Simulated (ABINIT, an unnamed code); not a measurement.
# In (I4/mmm): phonons by linear response

How does In (I4/mmm) vibrate, and is this structure a minimum?

Calculated with ABINIT 10.8.3; DFT PBE, scalar-relativistic, plane waves, PseudoDojo norm-conserving pseudopotentials.

**1. Starting point**

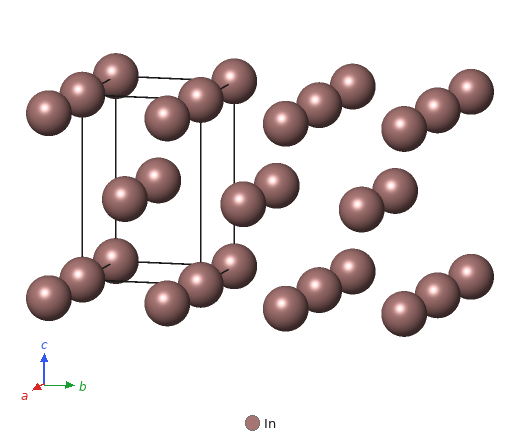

The starting structure, seen slightly off an axis (indium brown). 2×3×1 cells are drawn. This picture shows the conventional cell, with its axes. Some periodic images of atoms are drawn too.

**2. A first look**

A first run with smearing and empty bands tells whether the crystal has a gap, which decides between fixed occupations and smearing later on.

Input file probe.abi:

```
# ground state
tolvrs 1.0d-08
prtden 1
prtwf 1

# basis, mesh and filling
ecut 31.0
ngkpt 8 8 8
nshiftk 1
shiftk 0.0 0.0 0.0
istwfk *1
occopt 7
tsmear 0.005
nband 12
nstep 100
diemac 9.0
prtebands 0
prtgsr 0

# cell and atoms
acell 3*1.0 Angstrom
rprim 
    -1.62547 1.62547 2.4737
    1.62547 -1.62547 2.4737
    1.62547 1.62547 -2.4737
ntypat 1
znucl 49
natom 1
typat 1
xred 
    0.0 0.0 0.0
pp_dirpath "./pseudo"
pseudos "In.upf"
```

Started as:

```console
$ OMP_NUM_THREADS=1 mpirun -n 16 abinit probe.abi > probe.log
```

Numbers of over 12 decimals in the logs are rounded to 6 here.

probe.abo, the main output file:

```text
[banners, grids, parts of the stress and lines that vanish by symmetry left out]
- input  file    -> probe.abi
- output file    -> probe.abo
- root for input  files -> probei
[...]
Symmetries : space group I4/m m m (#139); Bravais tI (body-center tetrag.)
[...]
mpw =        1480          nfft =       32768          nkpt =          59
[...]
== DATASET  1 ==================================================================
[...]
cutoff_energies: {ecut:  31.0, pawecutdg:  -1.0, }
[...]
ETOT  1  -66.335711215428    -6.634E+01 6.518E-01 1.859E+00
 ETOT  2  -66.451532539150    -1.158E-01 2.440E-02 2.745E-01
 ETOT  3  -66.451560815259    -2.828E-05 5.137E-03 4.937E-02
 ETOT  4  -66.451573543816    -1.273E-05 2.919E-03 8.997E-03
 ETOT  5  -66.451575423211    -1.879E-06 1.243E-03 4.135E-05
 ETOT  6  -66.451575429291    -6.081E-09 1.080E-03 2.228E-06
 ETOT  7  -66.451575429769    -4.777E-10 8.712E-04 4.220E-09
 At SCF step    7       vres2   =  4.22E-09 < tolvrs=  1.00E-08 =>converged.
[...]
sigma(1 1)=  1.71027521E-05  sigma(3 2)=  0.00000000E+00
  sigma(2 2)=  1.71027521E-05  sigma(3 1)=  0.00000000E+00
  sigma(3 3)= -1.12852714E-04  sigma(2 1)=  0.00000000E+00
[...]
convergence: {deltae: -4.777E-10, res2:  4.220E-09, residm:  8.712E-04, diffor: null, }
etotal    :  -6.64515754E+01
[...]
sigma(1 1)=  1.71027521E-05  sigma(3 2)=  0.00000000E+00
  sigma(2 2)=  1.71027521E-05  sigma(3 1)=  0.00000000E+00
  sigma(3 3)= -1.12852714E-04  sigma(2 1)=  0.00000000E+00
[...]
- sigma(1 1)=  5.03180339E-01  sigma(3 2)=  0.00000000E+00
- sigma(2 2)=  5.03180339E-01  sigma(3 1)=  0.00000000E+00
- sigma(3 3)= -3.32024149E+00  sigma(2 1)=  0.00000000E+00
[...]
fcart     -0.0000000000E+00 -0.0000000000E+00 -0.0000000000E+00
           strten      1.7102752086E-05  1.7102752086E-05 -1.1285271447E-04
================================================================================

[key lines of the parts left out:]
pressure_GPa:   7.7129E-01
```

It took 2.7 s on 16 MPI ranks of Arm Neoverse V2, shared host.

Read from the output:

```
volume per atom   : 26.14 Å³
pressure          : 0.7713 GPa
gap on the k-mesh : 0 eV
```

No gap opens on this mesh, so smearing is kept; the printed pressure holds the stress of the finite basis too.

**3. Relaxation**

The harmonic expansion needs vanishing forces, and a free crystal bears no stress, so cell and atoms are brought to rest. Stress is more sensitive to the basis than forces are: the last 3 Ha under the cutoff are smoothed with ecutsm, and the cutoff is raised above that of the later runs.

Input file relax.abi:

```
# relaxation
ionmov 2
optcell 2
dilatmx 1.08
ntime 40
tolmxf 1.0d-05
tolvrs 1.0d-14
prtwf 0
prtden 0
chksymtnons 0

# basis, mesh and filling
ecut 39.0
ecutsm 3.0
ngkpt 12 12 12
nshiftk 1
shiftk 0.0 0.0 0.0
istwfk *1
occopt 7
tsmear 0.01
nband 12
nstep 100
diemac 1000000.0
prtebands 0
prtgsr 0

# cell and atoms
acell 3*1.0 Angstrom
rprim 
    -1.62547 1.62547 2.4737
    1.62547 -1.62547 2.4737
    1.62547 1.62547 -2.4737
ntypat 1
znucl 49
natom 1
typat 1
xred 
    0.0 0.0 0.0
pp_dirpath "./pseudo"
pseudos "In.upf"
```

Started as:

```console
$ OMP_NUM_THREADS=1 mpirun -n 16 abinit relax.abi > relax.log
```

relax.abo, the main output file:

```text
[banners, grids, parts of the stress and lines that vanish by symmetry left out]
- input  file    -> relax.abi
- output file    -> relax.abo
- root for input  files -> relaxi
[...]
Symmetries : space group I4/m m m (#139); Bravais tI (body-center tetrag.)
[...]
mpw =        2607          nfft =       64000          nkpt =         163
[...]
== DATASET  1 ==================================================================
[...]
cutoff_energies: {ecut:  39.0, pawecutdg:  -1.0, }
[...]
ETOT  1  -66.324272312680    -6.632E+01 6.003E-01 3.040E+00
 ETOT  2  -66.452251274087    -1.280E-01 5.519E-02 1.014E+00
 ETOT  3  -66.452312822848    -6.155E-05 1.530E-02 1.552E-01
 ETOT  4  -66.452335186227    -2.236E-05 8.911E-03 3.013E-02
 ETOT  5  -66.452338208838    -3.023E-06 2.500E-03 2.292E-04
[...]
At SCF step   11       vres2   =  6.60E-16 < tolvrs=  1.00E-14 =>converged.
[...]
sigma(1 1)= -7.06402379E-05  sigma(3 2)=  0.00000000E+00
  sigma(2 2)= -7.06402379E-05  sigma(3 1)=  0.00000000E+00
  sigma(3 3)= -6.97887392E-05  sigma(2 1)=  0.00000000E+00
[...]
convergence: {deltae: -2.856E-12, res2:  6.598E-16, residm:  4.855E-04, diffor: null, }
etotal    :  -6.64523382E+01
[...]
ETOT  1  -66.452179070882    -6.645E+01 3.303E-04 2.636E+00
[...]
At SCF step   10       vres2   =  5.57E-16 < tolvrs=  1.00E-14 =>converged.
[...]
sigma(1 1)= -6.06971047E-05  sigma(3 2)=  0.00000000E+00
  sigma(2 2)= -6.06971047E-05  sigma(3 1)=  0.00000000E+00
  sigma(3 3)= -6.06520877E-05  sigma(2 1)=  0.00000000E+00
[...]
convergence: {deltae: -1.293E-12, res2:  5.573E-16, residm:  2.267E-05, diffor: null, }
etotal    :  -6.64524115E+01
[...]
ETOT  1  -66.441578545948    -6.644E+01 2.069E-04 1.199E+02
[...]
At SCF step   11       vres2   =  1.61E-15 < tolvrs=  1.00E-14 =>converged.
[...]
sigma(1 1)= -3.06645360E-06  sigma(3 2)=  0.00000000E+00
  sigma(2 2)= -3.06645360E-06  sigma(3 1)=  0.00000000E+00
  sigma(3 3)= -7.31600057E-06  sigma(2 1)=  0.00000000E+00
[...]
convergence: {deltae: -9.663E-13, res2:  1.608E-15, residm:  2.130E-05, diffor: null, }
etotal    :  -6.64526465E+01
[...]
ETOT  1  -66.452577017849    -6.645E+01 2.299E-05 7.912E-01
[...]
At SCF step   10       vres2   =  3.06E-16 < tolvrs=  1.00E-14 =>converged.
[...]
sigma(1 1)=  1.17230778E-06  sigma(3 2)=  0.00000000E+00
  sigma(2 2)=  1.17230778E-06  sigma(3 1)=  0.00000000E+00
  sigma(3 3)= -3.34057399E-06  sigma(2 1)=  0.00000000E+00
[...]
convergence: {deltae: -2.260E-12, res2:  3.060E-16, residm:  4.596E-05, diffor: null, }
etotal    :  -6.64526481E+01
[...]
ETOT  1  -66.452647329012    -6.645E+01 4.772E-05 1.009E-02
[...]
sigma(1 1)=  1.62939838E-06  sigma(3 2)=  0.00000000E+00
  sigma(2 2)=  1.62939838E-06  sigma(3 1)=  0.00000000E+00
[...]
convergence: {deltae:  2.643E-12, res2:  1.801E-16, residm:  4.351E-05, diffor: null, }
etotal    :  -6.64526482E+01
[...]
ETOT  1  -66.452642313313    -6.645E+01 4.416E-05 6.878E-02
[...]
convergence: {deltae:  1.066E-12, res2:  1.480E-15, residm:  3.179E-05, diffor: null, }
etotal    :  -6.64526486E+01
[...]
ETOT  1  -66.452636569644    -6.645E+01 4.898E-02 1.339E-01
[...]
convergence: {deltae: -1.080E-12, res2:  9.203E-15, residm:  1.574E-05, diffor: null, }
etotal    :  -6.64526494E+01
[...]
ETOT  1  -66.452620719269    -6.645E+01 3.553E-03 2.905E-01
[...]
convergence: {deltae: -5.400E-13, res2:  4.693E-16, residm:  1.539E-04, diffor: null, }
etotal    :  -6.64526508E+01
[...]
ETOT  1  -66.452633741714    -6.645E+01 1.003E-01 1.644E-01
[...]
convergence: {deltae: -6.111E-13, res2:  7.943E-15, residm:  3.517E-05, diffor: null, }
etotal    :  -6.64526521E+01
[...]
ETOT  1  -66.452631525208    -6.645E+01 2.332E-01 2.325E-01
[...]
At SCF step   10       vres2   =  2.63E-16 < tolvrs=  1.00E-14 =>converged.
[...]
sigma(2 2)=  1.27203473E-06  sigma(3 1)=  0.00000000E+00
  sigma(3 3)=  1.43939897E-06  sigma(2 1)=  0.00000000E+00
[...]
convergence: {deltae:  7.390E-13, res2:  2.626E-16, residm:  5.152E-03, diffor: null, }
etotal    :  -6.64526530E+01
[...]
ETOT  1  -66.452645687256    -6.645E+01 6.325E-03 8.225E-02
[...]
ETOT  8  -66.452653098791    -6.111E-13 3.857E-04 1.833E-13
 ETOT  9  -66.452653098788     2.842E-12 7.819E-05 1.600E-15
 At SCF step    9       vres2   =  1.60E-15 < tolvrs=  1.00E-14 =>converged.
[...]
sigma(1 1)=  2.53015898E-08  sigma(3 2)=  0.00000000E+00
  sigma(2 2)=  2.53015898E-08  sigma(3 1)=  0.00000000E+00
  sigma(3 3)=  4.29764501E-08  sigma(2 1)=  0.00000000E+00
[...]
convergence: {deltae:  2.842E-12, res2:  1.600E-15, residm:  7.819E-05, diffor: null, }
etotal    :  -6.64526531E+01
[...]
At Broyd/MD step  11, gradients are converged :
[...]
sigma(1 1)=  2.53015898E-08  sigma(3 2)=  0.00000000E+00
  sigma(2 2)=  2.53015898E-08  sigma(3 1)=  0.00000000E+00
  sigma(3 3)=  4.29764501E-08  sigma(2 1)=  0.00000000E+00
[...]
- sigma(1 1)=  7.44398472E-04  sigma(3 2)=  0.00000000E+00
- sigma(2 2)=  7.44398472E-04  sigma(3 1)=  0.00000000E+00
- sigma(3 3)=  1.26441081E-03  sigma(2 1)=  0.00000000E+00
[...]
fcart     -0.0000000000E+00 -0.0000000000E+00 -0.0000000000E+00
           strten      2.5301589806E-08  2.5301589806E-08  4.2976450064E-08
================================================================================

[key lines of the parts left out:]
pressure_GPa:  -9.1774E-04
Total energy (etotal) [Ha]= -6.64526530987882E+01
```

Elapsed: 1.8 min, on 16 MPI ranks.

The steps of the relaxation:

```csv
step,energy less that of the first step (eV),largest force (eV/Å),volume (Å³)
1,0.0000,0.0000,26.14
2,-0.0020,0.0000,26.31
3,-0.0084,0.0000,27.42
4,-0.0084,0.0000,27.51
5,-0.0084,0.0000,27.52
6,-0.0084,0.0000,27.55
7,-0.0085,0.0000,27.58
8,-0.0085,0.0000,27.62
9,-0.0085,0.0000,27.62
10,-0.0086,0.0000,27.57
11,-0.0086,0.0000,27.54
```

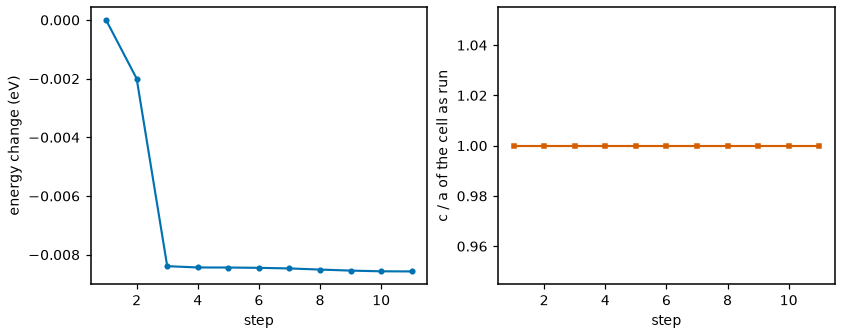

Energy and cell shape along the relaxation.

| conventional cell, symmetrised | before | after | change |
| --- | --- | --- | --- |
| a (Å) | 3.251 | 3.291 | +1.2 % |
| b (Å) | 3.251 | 3.291 | +1.2 % |
| c (Å) | 4.947 | 5.085 | +2.8 % |
| volume (Å³/atom) | 26.14 | 27.54 | +5.3 % |

Final coordinates:

```cif
data_structure
_symmetry_space_group_name_H-M 'P 1'
_symmetry_Int_Tables_number 1
_cell_length_a 3.4466
_cell_length_b 3.4466
_cell_length_c 3.4466
_cell_angle_alpha 122.964
_cell_angle_beta 122.964
_cell_angle_gamma 84.939
_cell_volume 27.54
loop_
_atom_site_label
_atom_site_type_symbol
_atom_site_fract_x
_atom_site_fract_y
_atom_site_fract_z
_atom_site_occupancy
In1 In 0.00000 0.00000 0.00000 1
```

This step gave:

```yaml
volume_per_atom: 27.54 Å³
pressure: -9.18e-4 GPa
```

The volume changes by +5.3 % in this run and stands +5.3 % from the first cell.

**4. Self-consistent run for the response**

First-order wavefunctions inherit every error of the ground state, hence the very tight tolvrs. Smearing stays on, as the first look found no gap above 0.3 eV.

Input file gs.abi:

```
# ground state
tolvrs 1.0d-16
prtden 1
prtwf 1

# basis, mesh and filling
ecut 31.0
ngkpt 12 12 12
nshiftk 1
shiftk 0.0 0.0 0.0
istwfk *1
occopt 7
tsmear 0.01
nband 12
nstep 100
diemac 1000000.0
prtebands 0
prtgsr 0

# cell and atoms
acell 3*1.0 Angstrom
rprim 
    -1.645555188 1.645555188 2.542371243
    1.645555188 -1.645555188 2.542371243
    1.645555188 1.645555188 -2.542371243
ntypat 1
znucl 49
natom 1
typat 1
xred 
    0.0 0.0 0.0
pp_dirpath "./pseudo"
pseudos "In.upf"
```

Started as:

```console
$ OMP_NUM_THREADS=1 mpirun -n 16 abinit gs.abi > gs.log
```

gs.abo, the main output file:

```text
[banners, grids, parts of the stress and lines that vanish by symmetry left out]
- input  file    -> gs.abi
- output file    -> gs.abo
- root for input  files -> gsi
[...]
Symmetries : space group I4/m m m (#139); Bravais tI (body-center tetrag.)
[...]
mpw =        1564          nfft =       46656          nkpt =         163
[...]
== DATASET  1 ==================================================================
[...]
cutoff_energies: {ecut:  31.0, pawecutdg:  -1.0, }
[...]
ETOT  1  -66.335241306423    -6.634E+01 6.981E-01 2.128E+00
 ETOT  2  -66.452248042842    -1.170E-01 4.863E-02 5.815E-01
 ETOT  3  -66.452296210059    -4.817E-05 5.635E-03 9.606E-02
 ETOT  4  -66.452316327573    -2.012E-05 4.183E-03 1.474E-02
 ETOT  5  -66.452318395578    -2.068E-06 1.866E-03 1.207E-04
[...]
ETOT 11  -66.452318407877     1.421E-12 4.622E-04 6.046E-16
 ETOT 12  -66.452318407879    -1.251E-12 4.647E-04 5.558E-18
 At SCF step   12       vres2   =  5.56E-18 < tolvrs=  1.00E-16 =>converged.
[...]
sigma(1 1)=  3.44793389E-05  sigma(3 2)=  0.00000000E+00
  sigma(2 2)=  3.44793389E-05  sigma(3 1)=  0.00000000E+00
  sigma(3 3)=  3.44306682E-05  sigma(2 1)=  0.00000000E+00
[...]
convergence: {deltae: -1.251E-12, res2:  5.558E-18, residm:  4.647E-04, diffor: null, }
etotal    :  -6.64523184E+01
[...]
sigma(1 1)=  3.44793389E-05  sigma(3 2)=  0.00000000E+00
  sigma(2 2)=  3.44793389E-05  sigma(3 1)=  0.00000000E+00
  sigma(3 3)=  3.44306682E-05  sigma(2 1)=  0.00000000E+00
[...]
- sigma(1 1)=  1.01441717E+00  sigma(3 2)=  0.00000000E+00
- sigma(2 2)=  1.01441717E+00  sigma(3 1)=  0.00000000E+00
- sigma(3 3)=  1.01298523E+00  sigma(2 1)=  0.00000000E+00
[...]
fcart     -0.0000000000E+00 -0.0000000000E+00 -0.0000000000E+00
           strten      3.4479338889E-05  3.4479338889E-05  3.4430668152E-05
================================================================================

[key lines of the parts left out:]
pressure_GPa:  -1.0139E+00
```

Run time: 8.9 s. Hardware: 16 MPI ranks.

Numbers from this step:

- pressure: -1.014 GPa

The cell stands at -1.0 GPa: the relaxation ran with a smoothed and higher cutoff, and the difference is a stress of the finite basis.

(Part 1 of 5 ends here.)

[Host names and launcher messages were left out of these logs when they were recorded.]

[Logs are printed without paths, hosts, clocks, repeated set-up lines and the standing remarks that a program may print on its own settings, such as how far it seeks lower states.]

[Hosts, paths, dates, database ids (printed as entryN), source tags and the programs' standing remarks are cut or masked in the printed files.]
